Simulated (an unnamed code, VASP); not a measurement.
**CaCo2As2 in two plane-wave programs**

One calculation is typed for both programs; each brings its own data sets and cutoff. How far apart do they land?

Calculated with the unnamed code; plane waves, with VASP 6.6.1 beside it; relaxation of cell and atoms at r2SCAN and relaxation of cell and atoms at r2SCAN with rVV10.

### 1. Set-up

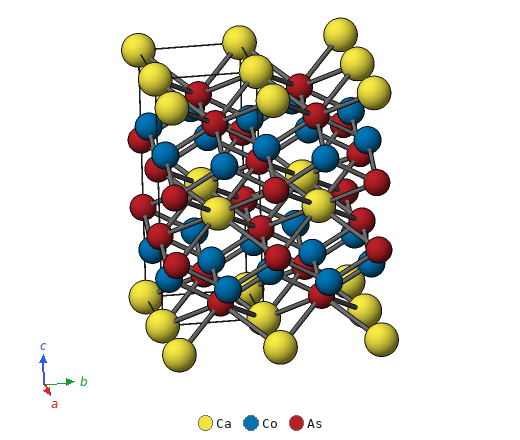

The cell as given, slightly off an axis (calcium yellow, cobalt blue, arsenic red). 2×2×1 cells are drawn. This picture shows the conventional cell, with its axes. Some periodic images of atoms are drawn too.

### 2. The unnamed code: relaxation of cell and atoms, r2SCAN

The unnamed code runs on its default PAW (the set named soft_2) files.

The relaxed volume is the usual yardstick between codes: its relative difference is about their pressure difference at one cell divided by the bulk modulus.

The input, input.yaml:

```yaml
crystal:
  lattice:
    - [-2.0043614094, 2.0043614094, 5.0470084001]
    - [2.0043614094, -2.0043614094, 5.0470084001]
    - [2.0043614094, 2.0043614094, -5.0470084001]
  atoms:
    - { symbol: Ca, position: [0.0, 0.0, 0.0], spin: 0.01 }
    - { symbol: Co, position: [0.75, 0.25, 0.5], spin: 0.58 }
    - { symbol: Co, position: [0.25, 0.75, 0.5], spin: 0.58 }
    - { symbol: As, position: [0.36348384, 0.36348384, 0.0], spin: 0.01 }
    - { symbol: As, position: [0.63651616, 0.63651616, 0.0], spin: 0.01 }
hamiltonian:
  xc: r2scan
  pseudopotentials: { kind: paw }
magnetization:
  spin_polarized: true
kpoints:
  mp_grid: { grid: [8, 8, 8] }
scf:
  occupations: { method: fermi_dirac, width: 0.05 }
relax:
  f_tol: 0.01
  max_steps: 60
  cell: { stress_tol: 0.05 }
output:
  forces: true
  stress: true
```

On the command line:

```
> dft run input.yaml --threads 4 --pin off --max-ram 9216MiB --backend cpu --events-out ev --progress --plain --runs-dir out
```

Numbers of over 12 decimals in the logs are rounded to 6 here.

The log of the run:

```text
basis.fft_grid_basis auto: the FFT boxes are laid along the combinations [[1, 0, 1], [0, 1, 1], [0, 0, 1]] of the cell's own vectors, 4.009, 4.009 and 5.789 Å long. The dense box has 30×30×45 points. Along the cell's own vectors, as sized, it would have 45×45×45, 2.25 times as many. Of the 16 symmetry operations that the crystal satisfies within crystal.symmetry.tolerance (time reversal apart; of a slab, those that k [...]
Engine: dft, aarch64-unknown-linux-gnu
Pseudopotentials: kind: paw
Pseudopotential: Ca, paw, valence charge 10, recommended cutoff 500 eV (meta_gga), Ca.paw
Pseudopotential: Co, paw, valence charge 17, recommended cutoff 500 eV (meta_gga), Co.paw
Pseudopotential: As, paw, valence charge 15, recommended cutoff 500 eV (meta_gga), As.paw
Functional definition: r2SCAN
  parameter k0 = 0.174
  parameter k1 = 0.065
  parameter a1 = 4.9479
  exchange = r2scan_x(k0 = k0, k1 = k1, a1 = a1)
  correlation = r2scan_c
Crystal: 5 atoms, lattice volume = 81.105 Å³
Basis set: ecut = 500 eV, 2091 PW (Γ), FFT grids on a1+a3, a2+a3, a3, exchange–correlation on 120×120×180 points (64 copies of the dense FFT grid, shifted against one another)
Bands: 46, of which v1, the nominal top of the filled ones, is band 37 counted from 1 (36 counted from 0)
Symmetry: 16 space group operations
Space group: I4/mmm (ITA 139), of the structure as read, at distance tolerance 4.3e-5 Å
Magnetic group: BNS 139.531 (UNI 1191), of the structure as read, at distance tolerance 4.3e-5 Å
k-points: 59 of 512
Non-local potential: Ca, projectors of the file, l = 0: 3, l = 1: 2, l = 2: 2
Non-local potential: Co, projectors of the file, l = 0: 3, l = 1: 2, l = 2: 3, l = 3: 1
Non-local potential: As, projectors of the file, l = 0: 2, l = 1: 2, l = 2: 3, l = 3: 1
PAW form: soft (Blöchl's): semilocal exchange-correlation on the pseudo side does not see the compensation charge
PAW frozen core: Ca, regenerated for the run's functional (the file was generated under x = pbe(κ = 0.804, μ = 0.219515), c = pbe(β = 0.066725))
PAW frozen core: Co, regenerated for the run's functional (the file was generated under x = pbe(κ = 0.804, μ = 0.219515), c = pbe(β = 0.066725))
PAW frozen core: As, regenerated for the run's functional (the file was generated under x = pbe(κ = 0.804, μ = 0.219515), c = pbe(β = 0.066725))
PAW one-centre angular grid: Ca, 302 points (default); XC on 160 Gauss nodes
PAW one-centre angular grid: Co, 590 points (default); XC on 160 Gauss nodes
PAW one-centre angular grid: As, 590 points (default); XC on 160 Gauss nodes
Initial density: superposition of atomic densities (chi_scale 0.1, normalization cell, long waves kept (reshape's long-wave potential 0.00 eV rms))
Starting moments: Σ|m| = 1.19 μB on 5 of 5 sites
Initial wavefunctions: pseudopotential atomic-orbital guess
Functional: x = r2scan, c = r2scan; τ floored in thin density (d = 2e-4 eV/Å³)
SCF iter   1: F=—  HF=-21812.814355 eV  |F-HF|=—  |Δ(HF+E_count)|=         —  Δρ=5.53e-2 (↑3.96e-2 ↓5.53e-2)  dr2=6.71e0  dr2_τ=5.04e-2  dr2_m=8.16e-2  M=1.112 μB ∫|m|=1.327 μB  β_m=1.00  ethr=3.10e-3  ⟨swp⟩=7.5  Hψ=22214  notcnv=0  defer=9
Mixer restart at iter 1: flushing history
preconditioner: auto → Kerker (q_TF=auto, 2.687 Å⁻¹)  [metal: Δε(μ)=0.002 eV  Ē_g=6.691 eV  σ=0.050 eV  W_gap=0.01  n_scr=32 (ndim 8)  ℏωp=22.6 eV  f_vac=0.000  D(μ)=4.53/eV (n_scr^D=36)]
spin=Collinear: Kerker preconditioning applied to the charge; magnetization (m = ρ↑ − ρ↓) channel mixes plain (no charge-response kernel on spin).
SCF iter   2: F=—  HF=-21812.253044 eV  |F-HF|=—  |Δ(HF+E_count)|=   5.61e-1  Δρ=1.84e-2 (↑1.84e-2 ↓1.66e-2)  dr2=1.05e0  dr2_τ=2.22e-2  dr2_m=4.51e-2  M=1.269 μB ∫|m|=1.479 μB  β_m=1.00  ethr=3.10e-3  ⟨swp⟩=2.7  Hψ=8607  notcnv=0  defer=251  κ⁻¹=1.0e0(r=1)
SCF iter   3: F=—  HF=-21814.115917 eV  |F-HF|=—  |Δ(HF+E_count)|=    1.86e0  Δρ=1.54e-2 (↑1.54e-2 ↓1.31e-2)  dr2=7.39e-1  dr2_τ=3.58e-3  dr2_m=6.27e-3  M=1.345 μB ∫|m|=1.547 μB  β_m=1.00  ethr=1.41e-3  ⟨swp⟩=2.2  Hψ=6786  notcnv=0  defer=254  κ⁻¹=2.2e-2(r=2)
SCF iter   4: F=—  HF=-21816.218924 eV  |F-HF|=—  |Δ(HF+E_count)|=    2.10e0  Δρ=1.09e-2 (↑1.09e-2 ↓8.71e-3)  dr2=4.86e-1  dr2_τ=9.73e-4  dr2_m=2.74e-3  M=1.427 μB ∫|m|=1.638 μB  β_m=1.00  ethr=9.98e-4  ⟨swp⟩=2.8  Hψ=8254  notcnv=0  defer=266  κ⁻¹=6.3e-3(r=3)
SCF iter   5: F=—  HF=-21816.894763 eV  |F-HF|=—  |Δ(HF+E_count)|=   6.76e-1  Δρ=6.80e-3 (↑6.80e-3 ↓5.50e-3)  dr2=2.74e-1  dr2_τ=1.23e-3  dr2_m=2.73e-3  M=1.491 μB ∫|m|=1.716 μB  β_m=1.00  ethr=6.57e-4  ⟨swp⟩=2.4  Hψ=7745  notcnv=0  defer=268  κ⁻¹=8.3e-4(r=4)
SCF iter   6: F=—  HF=-21816.905572 eV  |F-HF|=—  |Δ(HF+E_count)|=         —  Δρ=7.25e-3 (↑3.58e-3 ↓7.25e-3)  dr2=5.49e-2  dr2_τ=2.96e-4  dr2_m=3.15e-3  M=1.622 μB ∫|m|=1.900 μB  β_m=1.00  ethr=3.70e-4  ⟨swp⟩=3.0  Hψ=8838  notcnv=0  defer=263
Mixer restart at iter 6: flushing history
SCF iter   7: F=—  HF=-21816.925519 eV  |F-HF|=—  |Δ(HF+E_count)|=   1.99e-2  Δρ=6.30e-3 (↑4.74e-3 ↓6.30e-3)  dr2=6.44e-2  dr2_τ=7.81e-4  dr2_m=4.92e-4  M=1.634 μB ∫|m|=1.924 μB  β_m=1.00  ethr=7.42e-5  ⟨swp⟩=2.1  Hψ=6594  notcnv=0  defer=250  κ⁻¹=1.0e0(r=1)
[...]
SCF iter  14: F=—  HF=-21816.943904 eV  |F-HF|=—  |Δ(HF+E_count)|=   3.16e-5  Δρ=8.01e-5 (↑8.01e-5 ↓7.11e-5)  dr2=1.39e-5  dr2_τ=9.95e-8  dr2_m=5.80e-8  M=1.663 μB ∫|m|=1.972 μB  β_m=1.00  ethr=1.68e-7  ⟨swp⟩=2.0  Hψ=8459  notcnv=0  defer=253  κ⁻¹=4.7e-6(r=8)
SCF iter  15: F=—  HF=-21816.943917 eV  |F-HF|=—  |Δ(HF+E_count)|=   1.37e-5  Δρ=3.36e-5 (↑3.04e-5 ↓3.36e-5)  dr2=2.63e-6  dr2_τ=1.29e-8  dr2_m=1.57e-8  M=1.662 μB ∫|m|=1.972 μB  β_m=1.00  ethr=1.88e-8  ⟨swp⟩=2.0  Hψ=9173  notcnv=0  defer=253  κ⁻¹=9.4e-7(r=8)
SCF iter  16: F=—  HF=-21816.943916 eV  |F-HF|=—  |Δ(HF+E_count)|=   9.24e-7  Δρ=3.10e-5 (↑1.97e-5 ↓3.10e-5)  dr2=1.26e-6  dr2_τ=9.77e-9  dr2_m=2.83e-8  M=1.662 μB ∫|m|=1.972 μB  β_m=1.00  ethr=3.55e-9  ⟨swp⟩=2.0  Hψ=8382  notcnv=0  defer=253  κ⁻¹=6.3e-7(r=8)
SCF iter  17: F=—  HF=-21816.943917 eV  |F-HF|=—  |Δ(HF+E_count)|=   3.21e-7  Δρ=7.45e-6 (↑7.45e-6 ↓5.12e-6)  dr2=1.14e-7  dr2_τ=2.94e-9  dr2_m=5.60e-9  M=1.662 μB ∫|m|=1.971 μB  β_m=1.00  ethr=1.70e-9  ⟨swp⟩=2.0  Hψ=9795  notcnv=0  defer=253  κ⁻¹=1.2e-5(r=8)
SCF iter  18: F=—  HF=-21816.943917 eV  |F-HF|=—  |Δ(HF+E_count)|=   7.35e-9  Δρ=2.34e-6 (↑1.90e-6 ↓2.34e-6)  dr2=6.69e-9  dr2_τ=1.16e-10  dr2_m=6.10e-10  M=1.662 μB ∫|m|=1.971 μB  β_m=1.00  ethr=1.55e-10  ⟨swp⟩=2.0  Hψ=8857  notcnv=0  defer=253  κ⁻¹=2.6e-6(r=8)
SCF iter  19: F=—  HF=-21816.943917 eV  |F-HF|=—  |Δ(HF+E_count)|=   1.27e-8  Δρ=2.63e-6 (↑1.98e-6 ↓2.63e-6)  dr2=9.46e-9  dr2_τ=1.38e-10  dr2_m=1.23e-10  M=1.662 μB ∫|m|=1.971 μB  β_m=1.00  ethr=9.04e-12  ⟨swp⟩=2.0  Hψ=8744  notcnv=0  defer=253  κ⁻¹=1.6e-6(r=8)
SCF iter  20: F=-21816.943917 eV  HF=-21816.943917 eV  |F-HF|=5.00e-9  |Δ(HF+E_count)|=   2.27e-8  Δρ=2.00e-6 (↑1.86e-6 ↓2.00e-6)  dr2=9.14e-9  dr2_τ=6.64e-11  dr2_m=1.67e-11  M=1.662 μB ∫|m|=1.971 μB  ethr=9.04e-12  ⟨swp⟩=1.1  Hψ=15714  notcnv=0
SCF 1 converged in 20 iterations: F = -21816.943917 eV  dr2 = 9.14e-9
  greatest PAW one-centre occupation: 1.004 electrons in one spin orbital (limit 2), on the Co atom at site 2 (counted from 0), in its partial waves of l = 1
relax step   1: F+E_penalty+E_count = -21816.94391684 eV  Δ(F+E_penalty+E_count) = +0.000e0 eV  max|allowed force component| = 2.126e-2 eV/Å  Δτ_max = 0.0000 Å  P = -0.016 GPa  Ω = 81.105 Å³  (20 SCF iters, dr2 threshold 1.00e-7 eV, accepted)
[...]
relax step   2: F+E_penalty+E_count = -21816.94399284 eV  Δ(F+E_penalty+E_count) = -7.600e-5 eV  max|allowed force component| = 4.625e-3 eV/Å  Δτ_max = 0.0018 Å  P = +0.022 GPa  Ω = 81.037 Å³  energy of the carried Pulay correction = +2.933e-5 eV  (7 SCF iters, dr2 threshold 2.82e-8 eV, accepted)
[...]
relax step   3: F+E_penalty+E_count = -21816.94396797 eV  Δ(F+E_penalty+E_count) = +2.487e-5 eV  max|allowed force component| = 4.632e-3 eV/Å  Δτ_max = 0.0000 Å  P = +0.021 GPa  Ω = 81.037 Å³  stress off target by 2.39e-2 GPa  SCF on the basis re-selected at this cell (its energy is not comparable with the rows above)  (14 SCF iters)
basis re-selected at this cell: Δ(F+E_penalty+E_count) = +2.487e-5 eV, ΔP = -0.001 GPa vs the last step (what re-selecting the basis moved, of the pressure what is left beyond the Pulay correction that the steps carried, after the strain that the cell walked since its last selection, with what the two solves' SCF thresholds leave and, on support functions, any second-order correction that the steps lacked; it is no m [...]
SCF converged after 14 iterations
Stability not checked: this state was not tested for a lower state beside it, because the mixer in use, unlike msr1, does not test its closes by its own steps (another_mixer; see scf.mixing.algorithm and scf.lower_state_search)
Magnetization: 1.6604 μB (37.8302 up, 36.1698 down)
Absolute magnetization: 1.9721 μB (∫|ρ↑−ρ↓|, with the PAW one-centre terms)
Spin contamination: 0.0729 ħ² per cell (⟨S²⟩ above its minimum at these occupations)
Per-site moments (μB) at R_I (Å): [(0.00225634, 1.299379), (0.862804, 0.952384), (0.862804, 0.952384), (0.00420185, 0.952384), (0.00420185, 0.952384)]
Free energy (F): -21816.943968 eV
Harris-Foulkes:  -21816.943968 eV  (|F-HF|=2.91e-11)
Internal energy: -21816.927212 eV  (E = F + TS)
E sigma→0 (E₀):  -21816.935590 eV
Entropy (-TS):   -0.016756 eV (-3.351 meV/atom)
Fermi energy:    13.814918 eV
--- Per-component energies (eV) ---
  E_band       = -1172.206641
  E_kinetic    = 1401.355030
  E_local      = -11699.706915  (includes V_loc(G=0)·N_el)
  E_nonlocal   = -349.204941
  E_hartree    = 5454.014796
  E_xc         = -602.257601
  E_vxc        = -825.646783  (∫ρ·V_xc dr)
  E_paw        = -7618.721332  (= ΣΔE_a)
  E_vpaw       = -657.268159  (= ΣTr[D̂ρ^β])
  E_aug_tail   = 0.000057  (compensation charges beyond the density's cutoff)
  E_vtau       = 50.236097  (kinetic-family band-sum trace: ∫τ·v_τ [+ j·A + Jᵃ·Aᵃ] dr)
  E_ewald      = -8398.680413
  E_core_change = -3.725893  (= ΣΔE_core)
  E_smearing   = -0.016756  (= −TS)
  E_closure    = 0.000000  (closes the sum)
  Σ components = -21816.943968   (vs F -21816.943968, Δ=0.00e0)
--- Forces (eV/Å), atoms counted from 1 ---
  atom   1  Ca    -0.00000000    -0.00000000     0.00000000
  atom   2  Co     0.00000000     0.00000000     0.00000000
  atom   3  Co     0.00000000     0.00000000     0.00000000
  atom   4  As     0.00000000     0.00000000     0.00463195
  atom   5  As     0.00000000     0.00000000    -0.00463195
  max |Σ_I F_I| component: 8.67e-19 eV/Å
--- Stress (GPa, compression-positive) ---
        0.023928       0.000000       0.000000
        0.000000       0.023928      -0.000000
        0.000000      -0.000000       0.015726
  P = ⅓ Tr σ = 0.0212 GPa (0.212 kbar)
--- Relaxed structure (2 steps of the walk, 2 accepted, 1 SCFs on fresh bases) ---
  F+E_penalty+E_count = -21816.94396797 eV   max|allowed force component| = 4.632e-3 eV/Å   (the final SCF, on the basis selected at the relaxed cell)
  cell:  # Å, volume = 81.0366 Å³
    - [-2.003638, 2.003638, 5.046413]
    - [2.003638, -2.003638, 5.046413]
    - [2.003638, 2.003638, -5.046413]
  atoms:
    - { symbol: Ca, position: [0, 0, 0] }
    - { symbol: Co, position: [0.750000, 0.250000, 0.500000] }
    - { symbol: Co, position: [0.250000, 0.750000, 0.500000] }
    - { symbol: As, position: [0.363664, 0.363664, 0] }
    - { symbol: As, position: [0.636336, 0.636336, 0] }
```

Wall time 69 s (4 threads of Arm Neoverse V1, shared host); peak memory 0.89 GiB.

(Part 1 of 3 ends here.)

[Lines on the potential files, build, host, timing and source positions are cut from VASP's logs without a mark.]

[Logs are printed without paths, hosts, clocks, repeated set-up lines and the standing remarks that a program may print on its own settings, such as how far it seeks lower states.]

[Hosts, paths, dates, database ids (printed as entryN), source tags and the programs' standing remarks are cut or masked in the printed files.]
